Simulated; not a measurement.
# Lattice dynamics of MgB2 (P6/mmm)

How does MgB2 (P6/mmm) vibrate, and is this structure a minimum?

Method: DFT PBEsol, scalar-relativistic, plane waves, PAW.

Experimental background.

“Electronic structure of single-crystalline MgxAl1-xB2 probed by x-ray diffraction multipole refinements and polarization-dependent x-ray absorption spectroscopy” (2012, arxiv:1208.1684) reports for MgB2, hexagonal AlB2-type, by single-crystal x-ray diffraction (crystal grown from 11B powder in Mg flux, 300 K): lattice constant a 3.085 ± 0.001 Å; lattice constant c 3.522 ± 0.001 Å.

“Effect of Al doping on the optical phonon spectrum in Mg(1-x)Al(x)B(2)” (2001, arxiv:cond-mat/0106356) reports for MgB2, hexagonal AlB2-type, by micro-Raman, 632.8 nm (undoped polycrystal, direct reaction of elements, 1-2 micron grains): Raman mode (E2g in-plane boron stretching (nu2), damped harmonic oscillator fit) 605 ± 10 cm⁻¹ [Peak frequency from a damped harmonic oscillator fit after modelling a large background …].

Report form: the programs' logs are mostly left out.

## 1. The starting structure

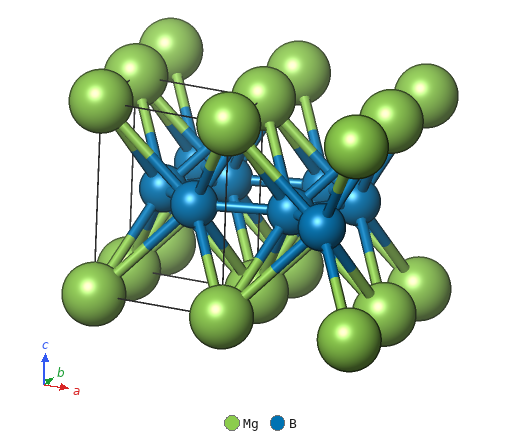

Start, viewed slightly off an axis; magnesium green, boron blue. 2×2×1 cells are drawn. Some periodic images of atoms are drawn too.

Structure file:

```cif
data_structure
_symmetry_space_group_name_H-M 'P 1'
_symmetry_Int_Tables_number 1
_cell_length_a 3.0850
_cell_length_b 3.0850
_cell_length_c 3.5230
_cell_angle_alpha 90.000
_cell_angle_beta 90.000
_cell_angle_gamma 120.000
_cell_volume 29.04
loop_
_atom_site_label
_atom_site_type_symbol
_atom_site_fract_x
_atom_site_fract_y
_atom_site_fract_z
_atom_site_occupancy
Mg1 Mg 0.00000 0.00000 0.00000 1
B2 B 0.33333 0.66667 0.50000 1
B3 B 0.66667 0.33333 0.50000 1
```

## 2. Relaxation

Harmonic phonons are second derivatives at a point where the forces vanish, and they are wanted at zero stress, so atoms and cell are relaxed first.

The input, input.yaml:

```yaml
crystal:
  lattice:
    - [3.085, 0.0, 0.0]
    - [-1.5425, 2.6716883707, 0.0]
    - [0.0, 0.0, 3.523]
  atoms:
    - { symbol: Mg, position: [0.0, 0.0, 0.0] }
    - { symbol: B, position: [0.3333333333, 0.6666666667, 0.5] }
    - { symbol: B, position: [0.6666666667, 0.3333333333, 0.5] }
kpoints:
  mp_grid: { grid: [15, 15, 12] }
hamiltonian:
  xc: pbesol
scf:
  occupations: { method: gaussian, width: 0.1 }
output:
  forces: true
  stress: true
  eigenvalues: true
  write_density: true
  write_potential: true
  elf: true
  volumetric_format: npy
relax:
  adjacent_minimum: "off"
  f_tol: 0.005
  max_steps: 80
  cell: { stress_tol: 0.05 }
```

Started as:

```
$ dft run input.yaml --threads 4 --pin off --max-ram 7168MiB --backend cpu --events-out ev --progress --plain --runs-dir out
```

It took 3.8 s on 4 threads of Arm Neoverse V2, shared host; peak memory 0.36 GiB.

Step by step:

```csv
step,energy less that of the first step (eV),largest force component (eV/Å),pressure (GPa),volume (Å³)
1,0.0000,0.0000,-3.15,29.04
2,-0.0058,0.0000,-1.07,28.65
3,-0.0067,0.0000,0.03,28.45
4*,-0.0061,0.0000,0.01,28.45
```

Relaxation steps marked * repeat the geometry before them on a plane-wave basis chosen anew for their cell, so energy and pressure can jump there.

Forces are held to the 24 operations that the run works with; a distortion that breaks them can't arise in this run.

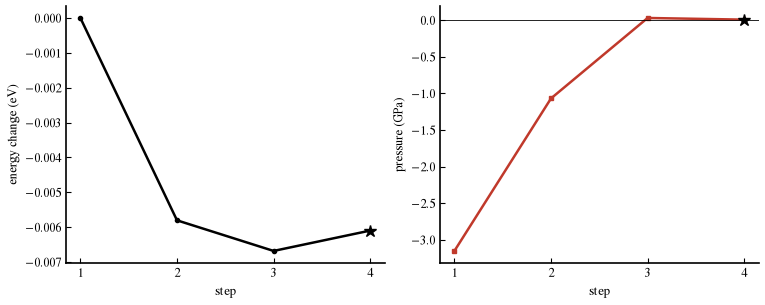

Energy and pressure along the relaxation. Stars mark steps on a basis chosen anew.

| conventional cell, symmetrised | before | after | change |
| --- | --- | --- | --- |
| a (Å) | 3.085 | 3.062 | -0.8 % |
| b (Å) | 3.085 | 3.062 | -0.8 % |
| c (Å) | 3.523 | 3.504 | -0.5 % |
| volume (Å³/atom) | 9.68 | 9.48 | -2.0 % |

Final coordinates:

```xyz
3
Lattice="3.0617 0.0000 0.0000 -1.5308 2.6515 0.0000 0.0000 0.0000 3.5045" Properties=species:S:1:pos:R:3 pbc="T T T"
Mg    0.0000    0.0000    0.0000
B     0.0000    1.7677    1.7522
B     1.5308    0.8838    1.7522
```

Numbers from this step:

```
pressure          : 0.007233 GPa
volume per atom   : 9.483 Å³
gap on the k-mesh : 0 eV
```

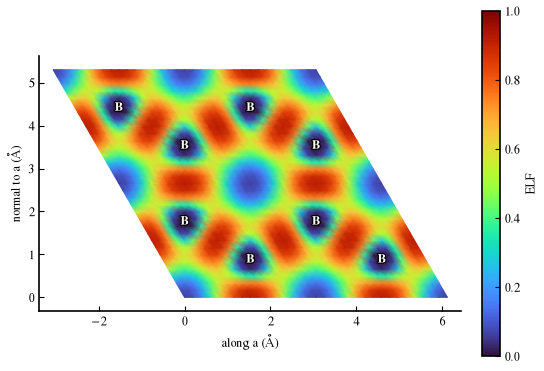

ELF in the ab plane at fractional z = 0.500, with atoms of B within 0.2 Å of it. It is the smooth field of the valence electrons, not physical close to the nuclei.

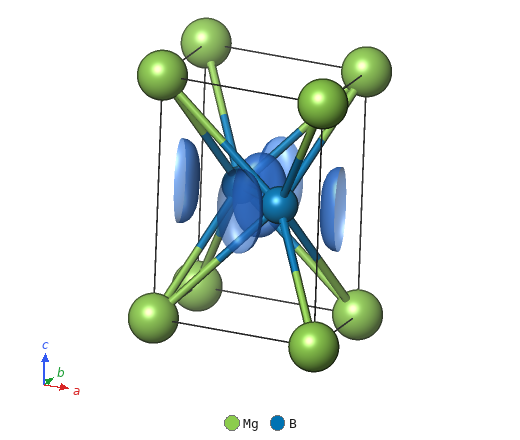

Surface of ELF = 0.83.

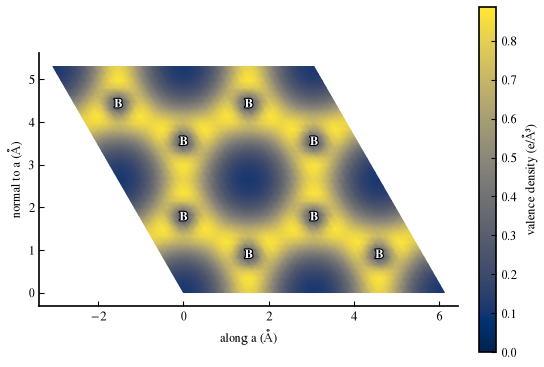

Valence density in the ab plane at fractional z = 0.500, with atoms of B within 0.2 Å of it. It is the smooth field of the valence electrons, not physical close to the nuclei.

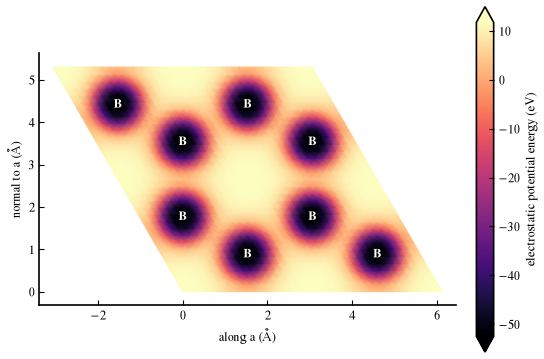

Electrostatic potential energy in the ab plane at fractional z = 0.500, with atoms of B within 0.2 Å of it. With pseudopotentials it is smooth inside the atoms' cores, unlike the true potential.

In this step the volume went from 9.68 to 9.48 Å³/atom.

## 3. Relaxing to small forces for the phonons

Phonons need a cell at rest on their own settings, so the relaxation is repeated with tight tolerances on forces and stress on the k mesh and occupations of the first response run.

The input, input.yaml:

```yaml
crystal:
  lattice:
    - [3.0616910665, 0.0, 0.0]
    - [-1.5308455332, 2.6515022421, 0.0]
    - [0.0, 0.0, 3.5044561835]
  atoms:
    - { symbol: Mg, position: [0.0, 0.0, 0.0] }
    - { symbol: B, position: [0.3333333333, 0.6666666667, 0.5] }
    - { symbol: B, position: [0.6666666667, 0.3333333333, 0.5] }
kpoints:
  mp_grid: { grid: [15, 15, 12] }
hamiltonian:
  xc: pbesol
scf:
  occupations: { method: methfessel_paxton, width: 0.15 }
output:
  forces: true
  stress: true
  eigenvalues: true
relax:
  adjacent_minimum: "off"
  f_tol: 0.001
  max_steps: 60
  cell: { stress_tol: 0.01 }
```

Run time: 2.5 s. Hardware: 4 threads; peak memory 0.36 GiB; 8.8 s of CPU time.

Little changed from the start: no atom moved by 0.005 Å and no cell edge by 0.1 %.

This step gave:

| Property | Result |
| --- | --- |
| pressure | -2.82e-4 GPa |
| volume per atom | 9.484 Å³ |

The forces vanish by symmetry and the pressure is 0.000 GPa, within the tolerances set. The cell now holds 9.48 Å³/atom.

## 4. Modes at Γ

The zone centre comes first: it holds the modes that light can see, as far as symmetry allows. No field response is asked, since the mesh shows no gap.

input.yaml, the sections that differ from step 3:

```yaml
crystal:
  lattice:
    - [3.0616305663, 0.0, 0.0]
    - [-1.5308152831, 2.6514498474, 0.0]
    - [0.0, 0.0, 3.5047392193]
  atoms:
    - { symbol: Mg, position: [0.0, 0.0, 0.0] }
    - { symbol: B, position: [0.3333333333, 0.6666666667, 0.5] }
    - { symbol: B, position: [0.6666666667, 0.3333333333, 0.5] }
output:
  eigenvalues: true
phonons:
  method: dfpt
# kpoints, hamiltonian, scf: as in step 3
# relax: removed
```

Elapsed: 11 s, on 4 threads; peak memory 0.7 GiB.

Numbers from this step:

```
sum-rule residual before enforcement                    : 5.50e-5 eV/Å²
point group                                             : 6/mmm
highest optical mode at the zone centre (no LO-TO term) : 691.6 cm⁻¹
lowest optical zone-centre mode                         : 338.7 cm⁻¹
```

Patterns of degenerate modes are one choice out of their space. Modes at Γ, with each element's share of the kinetic energy:

```
mode  frequency (cm⁻¹)  symmetry  Mg %  B %
   1               0.0  acoustic    53   47
   2               0.0  acoustic    53   47
   3               0.0  acoustic    53   47
   4             338.7       E1u    47   53
   5             338.7       E1u    47   53
   6             407.9       A2u    47   53
   7             594.7       E2g     0  100
   8             594.7       E2g     0  100
   9             691.6       B1g     0  100
```

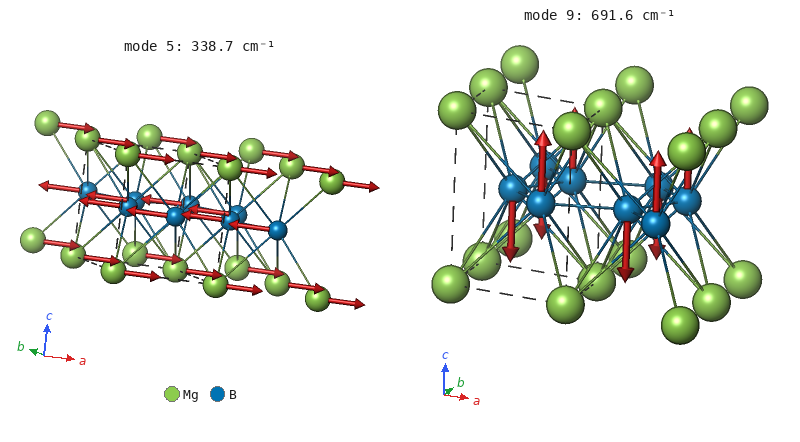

Displacement patterns of modes 5 and 9 at Γ; arrows are exaggerated. 2×2×1 cells are drawn. Some periodic images of atoms are drawn too.

Before it was imposed, the acoustic sum rule was missed by 5.5e-5 eV/Å². Small misses are needed for a sound result but don't prove that mesh and cutoff are converged. The lowest optical mode is real, 339 cm⁻¹.

## 5. Phonons on a q mesh

Stability and thermal properties need the whole zone. Linear response on a 3×3×2 q mesh gives force constants as far as a supercell of that size would.

Edit input.yaml of step 4 so:

```diff
@@ -19 +19,9 @@
   method: dfpt
+  qmesh: [3, 3, 2]
+  temperatures: { t_max: 1000, t_step: 50 }
+  qpath:
+    path:
+      - [[0.0, 0.0, 0.0], [0.5, 0.0, 0.0], [0.33333333, 0.33333333, 0.0], [0.0, 0.0, 0.0], [0.0, 0.0, 0.5], [0.5, 0.0, 0.5], [0.33333333, 0.33333333, 0.5], [0.0, 0.0, 0.5]]
+      - [[0.5, 0.0, 0.5], [0.5, 0.0, 0.0]]
+      - [[0.33333333, 0.33333333, 0.5], [0.33333333, 0.33333333, 0.0]]
+    npoints: 10
```

It took 90 s on 4 threads; peak memory 0.97 GiB; 5.8 min of CPU time.

Numbers from this step:

```yaml
sum_rule_residual_before_enforcement: 2.03e-4 eV/Å²
lowest_frequency_on_the_path: 0 cm⁻¹
highest_frequency_on_the_path_or_at_a_solved_wavevector: 816.9 cm⁻¹
mean_frequency: 482.1 cm⁻¹
debye_temperature_second_moment: 968 K
logarithmic_mean_frequency: 437.9 cm⁻¹
lowest_mode_on_the_q_mesh_acoustic_modes_at_gamma_apart: 221.4 cm⁻¹
zero_point_energy_per_atom: 89.66 meV
heat_capacity_at_300_k: 16.22 J/(mol atoms K)
vibrational_entropy_at_300_k: 11.73 J/(mol atoms K)
```

Frequencies (cm⁻¹) solved at each irreducible wavevector; negative means imaginary. Frequencies by wavevector, by row:

```
q in reciprocal lattice units  star  mode 1  mode 2  mode 3  mode 4  mode 5  mode 6  mode 7  mode 8  mode 9
                        0 0 0     1       0       0       0   338.7   338.7   407.9   594.7   594.7   691.6
                     0 0 -0.5     1   229.9   229.9   237.9   237.9   310.2   388.5   596.8   596.8     638
                   0 0.3333 0     6   221.4   236.5   313.5   378.6   433.7     607   623.6   742.3   782.6
                0 0.3333 -0.5     6   255.4   278.5   283.8   425.4   434.7   604.5   616.7   744.7     811
              0.3333 0.3333 0     2     273   298.9   298.9   429.7   429.7   647.3   710.5   710.5   774.4
           0.3333 0.3333 -0.5     2   277.6   303.7   303.7   491.5   491.5     651   713.3   713.3   758.7
```

Interpolated from a 3×3×2 q mesh, rough between the solved points. Phonon branches along the path, in cm⁻¹:

```csv
point,branch 1,branch 2,branch 3,branch 4,branch 5,branch 6,branch 7,branch 8,branch 9
Γ,0,0,0,339,339,408,595,595,692
M,257,267,337,421,489,529,740,761,775
K,273,299,299,430,430,647,710,710,774
Γ,0,0,0,339,339,408,595,595,692
A,230,230,238,238,310,388,597,597,638
L,263,282,312,489,494,538,752,767,787
H,278,304,304,492,492,651,713,713,759
A,230,230,238,238,310,388,597,597,638
jump to L,263,282,312,489,494,538,752,767,787
M,257,267,337,421,489,529,740,761,775
jump to H,278,304,304,492,492,651,713,713,759
K,273,299,299,430,430,647,710,710,774
```

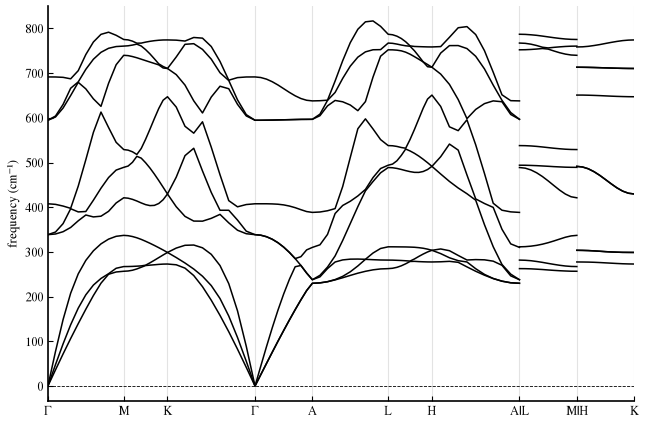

Phonon branches along the path.

The phonon density of states has structure finer than the step of the table below, so its rows give means over 50 cm⁻¹, whole bins alone (the curve runs from 5 to 815 cm⁻¹). Peaks (cm⁻¹: height): 275.0: 0.0443, 305.0: 0.0274, 405.0: 0.0197, 755.0: 0.0360.

Tetrahedra on a 24×24×18 mesh, mean over bins of 10 cm-1. Interpolated from a 3×3×2 q mesh, rough between the solved points. Table of phonon density of states by wavenumber; means over each step:

```
wavenumber (cm⁻¹)  phonon density of states (1/cm⁻¹/cell)
               50                                  2.1e-4
              100                                  9.2e-4
              150                                 0.00245
              200                                 0.00631
              250                                  0.0259
              300                                  0.0246
              350                                 0.00569
              400                                  0.0164
              450                                  0.0113
              500                                 0.00969
              550                                  0.0101
              600                                 0.00983
              650                                  0.0124
              700                                  0.0111
              750                                  0.0222
```

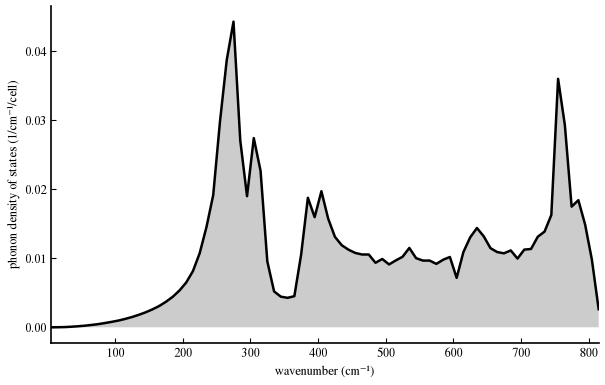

Phonon density of states against wavenumber.

The partial phonon density of states has structure finer than the step of the table below, so its rows give means over 50 cm⁻¹, whole bins alone (the curve runs from -10 to 852 cm⁻¹). Peaks (cm⁻¹: height): B 402.1: 0.0143, 532.2: 0.0128, 760.0: 0.0353; Mg 272.0: 0.0385.

Phonopy on the run's constants, 21x21x17 mesh, Gaussian sigma 6.2 cm-1. Interpolated from a 3×3×2 q mesh, rough between the solved points. Partial phonon density of states against wavenumber; means over each step; values in 1/cm⁻¹/cell:

| wavenumber (cm⁻¹) | B | Mg |
| --- | --- | --- |
| 50 | 1.0e-4 | 1.2e-4 |
| 100 | 4.1e-4 | 5.4e-4 |
| 150 | 9.2e-4 | 0.00152 |
| 200 | 0.00165 | 0.00469 |
| 250 | 0.00208 | 0.0235 |
| 300 | 0.00221 | 0.0226 |
| 350 | 0.00362 | 0.00237 |
| 400 | 0.0133 | 0.00308 |
| 450 | 0.0101 | 0.00101 |
| 500 | 0.00929 | 2.0e-4 |
| 550 | 0.0101 | 9.8e-5 |
| 600 | 0.0101 | 5.5e-5 |
| 650 | 0.0122 | 4.2e-5 |
| 700 | 0.0109 | 5.7e-5 |
| 750 | 0.0221 | 1.2e-4 |
| 800 | 0.0109 | 3.6e-5 |

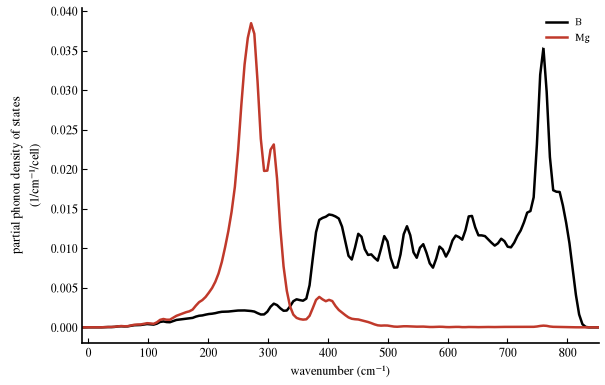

Partial phonon density of states against wavenumber.

Harmonic thermodynamic functions per atom, from the density of states. Interpolated from a 3×3×2 q mesh, rough between the solved points. Thermodynamic functions, by row:

| T (K) | F_vib (meV/atom) | S (J/mol-atom/K) | C_V (J/mol-atom/K) |
| --- | --- | --- | --- |
| 0 | 89.66 | 0 | 0 |
| 50 | 89.64 | 0.117 | 0.445 |
| 100 | 89.35 | 1.268 | 3.612 |
| 200 | 85.65 | 6.168 | 11.12 |
| 300 | 76.36 | 11.73 | 16.22 |
| 400 | 61.5 | 16.84 | 19.2 |
| 500 | 41.67 | 21.34 | 20.96 |
| 600 | 17.48 | 25.26 | 22.04 |
| 700 | -10.53 | 28.71 | 22.75 |
| 800 | -41.91 | 31.79 | 23.23 |
| 900 | -76.31 | 34.54 | 23.57 |
| 1000 | -113.4 | 37.04 | 23.82 |

Harmonic mean-square displacement, third of the trace. Interpolated from a 3×3×2 q mesh, rough between the solved points. Mean square displacements, by row:

```
T (K)  Mg1 U_eq (Å²)  B2 U_eq (Å²)  B3 U_eq (Å²)
    0        0.00262       0.00303       0.00303
  100        0.00285       0.00316       0.00316
  300        0.00507       0.00428       0.00428
  600        0.00933       0.00695       0.00695
```

Symmetry leaves 6 wavevectors to solve. The lowest mode among them, the acoustic zeros apart, lies at q = (0, 0.333, 0) and is real, 221 cm⁻¹.

## 6. Outcome

```yaml
space_group_after_relaxation_within_0p01_a: P6/mmm
volume_per_atom: 9.48 Å³
electronic_character: no gap on this mesh
highest_optical_mode_at_the_zone_centre_no_lo_to_term: 692 cm⁻¹
lowest_optical_zone_centre_mode: 339 cm⁻¹
lowest_mode_on_the_q_mesh_acoustic_modes_at_gamma_apart: 221 cm⁻¹
highest_frequency_on_the_path_or_at_a_solved_wavevector: 817 cm⁻¹
zero_point_energy_per_atom: 89.7 meV
heat_capacity_at_300_k: 16.2 J/(mol atoms K)
vibrational_entropy_at_300_k: 11.7 J/(mol atoms K)
debye_temperature_second_moment: 968 K
imaginary_modes_on_the_3x3x2_q_mesh: none
```

What this shows: The structure is a minimum as far as tested: no mode is imaginary at the 6 irreducible wavevectors of the 3×3×2 mesh, and the softest away from the acoustic zeros lies at 221 cm⁻¹. The optical modes at Γ span 339 to 692 cm⁻¹. The highest mode in this list at Γ, 691.6 cm⁻¹, is mostly motion of B (100 % of the kinetic energy). The q mesh stands for a supercell only 7.0 Å across, so branches between the solved wavevectors are rough. With no gap, or one that is small against the smearing, the frequencies hang on the k mesh and the smearing, most of all near Kohn anomalies. A phonon run warned that its eigensolver left some bands unconverged in a pass. These are harmonic frequencies at zero temperature: anharmonic shifts, linewidths and thermal expansion are left out.

Comparison with the measured values:

| quantity | measured | PBEsol, PAW |
| --- | --- | --- |
| lattice constant a (Å) | 3.085 | 3.062 (-0.8 %) |
| lattice constant c (Å) | 3.522 | 3.505 (-0.5 %) |
| Raman mode, E2g in-plane boron … (cm⁻¹) | 605 | 595 (-1.7 %) |

Measured values from arxiv:1208.1684 (2012) and arxiv:cond-mat/0106356 (2001).

**Verdict.** The lattice constant a is off by -0.8 %: fair agreement. The lattice constant c is off by -0.5 %: good agreement. The Raman mode is off by -1.7 %: good agreement. The grades are ours: good and fair within 0.7 and 1.5 % for the lattice constant a, 0.8 and 2 % for the lattice constant c and 3 and 7 % for the Raman mode. Zero-point motion and thermal expansion (measured at up to 300 K) are not in the computed lattice constants and Raman mode. Limits of convergence are named above.

[Logs are printed without paths, hosts, clocks, repeated set-up lines and the standing remarks that a program may print on its own settings, such as how far it seeks lower states.]

[Hosts, paths, dates, database ids (printed as entryN), source tags and the programs' standing remarks are cut or masked in the printed files.]
